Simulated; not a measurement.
Consider BiBO4 (model structure), space group I-4.

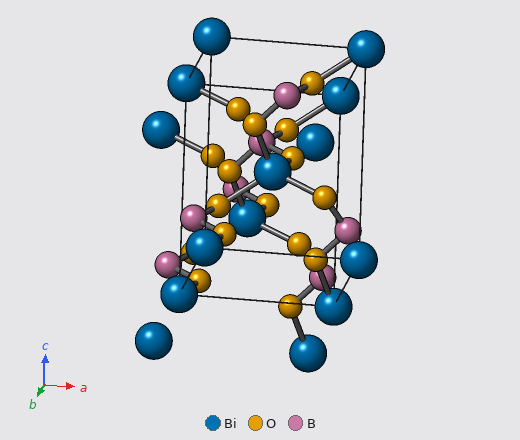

The structure (bismuth blue, oxygen orange, boron pink). Bonds to atoms that aren't drawn are left out. 1×2×1 conventional cells are drawn. Some periodic images of atoms are drawn too.

The structure is tetragonal, space group I-4 (No. 82). The conventional cell has a = 4.994 Å, b = 4.994 Å, c = 7.080 Å, α = 90.00°, β = 90.00°, γ = 90.00°. Nearest to Bi lie 4 O at 2.06 Å. Nearest to O lie 1 B at 1.48 Å and 1 Bi at 2.06 Å. Nearest to B lie 4 O at 1.48 Å. All As replaced by Bi in the I-4 structure of BAsO4. Farther neighbours and most contacts between anions are not listed.

```cif
data_structure
_symmetry_space_group_name_H-M 'P 1'
_symmetry_Int_Tables_number 1
_cell_length_a 5.0003
_cell_length_b 5.0003
_cell_length_c 5.0003
_cell_angle_alpha 120.076
_cell_angle_beta 120.076
_cell_angle_gamma 89.868
_cell_volume 88.30
loop_
_atom_site_label
_atom_site_type_symbol
_atom_site_fract_x
_atom_site_fract_y
_atom_site_fract_z
_atom_site_occupancy
Bi1 Bi 0.00000 0.00000 0.00000 1
O2 O 0.03040 0.54285 0.85899 1
O3 O 0.82859 0.96960 0.51245 1
O4 O 0.68385 0.17141 0.14101 1
O5 O 0.45715 0.31615 0.48755 1
B6 B 0.75000 0.25000 0.50000 1
```

Method: DFT, PBE, plane-wave PAW, default files, scalar-relativistic, static field response by perturbation theory with local fields. Run with cutoff 420 eV, 6×6×6 k-mesh, fixed occupations, dielectric , k spacing 0.3 Å⁻¹, paw, geometry relaxed.

Q: Give the ε∞ with local fields at this level of theory.

With one main axis (tetragonal system), two principal values must be equal and the third, along that axis, is free. The principal values of the ε∞ with local fields are 5.18, 5.18 and 6.43.

ε∞ with local fields:

```
5.18 0.00 0.00
0.00 5.18 0.00
0.00 0.00 6.43
```

Cost of the run (dielectric response, PBE, BiBO4, 6 atoms, k-mesh 6×6×6, cutoff 420 eV): 60 s of wall time on 2 threads of Intel Xeon 6975P-C (Granite Rapids), shared host.

[Logs are printed without paths, hosts, clocks, repeated set-up lines and the standing remarks that a program may print on its own settings, such as how far it seeks lower states.]

[Hosts, paths, dates, database ids (printed as entryN), source tags and the programs' standing remarks are cut or masked in the printed files.]
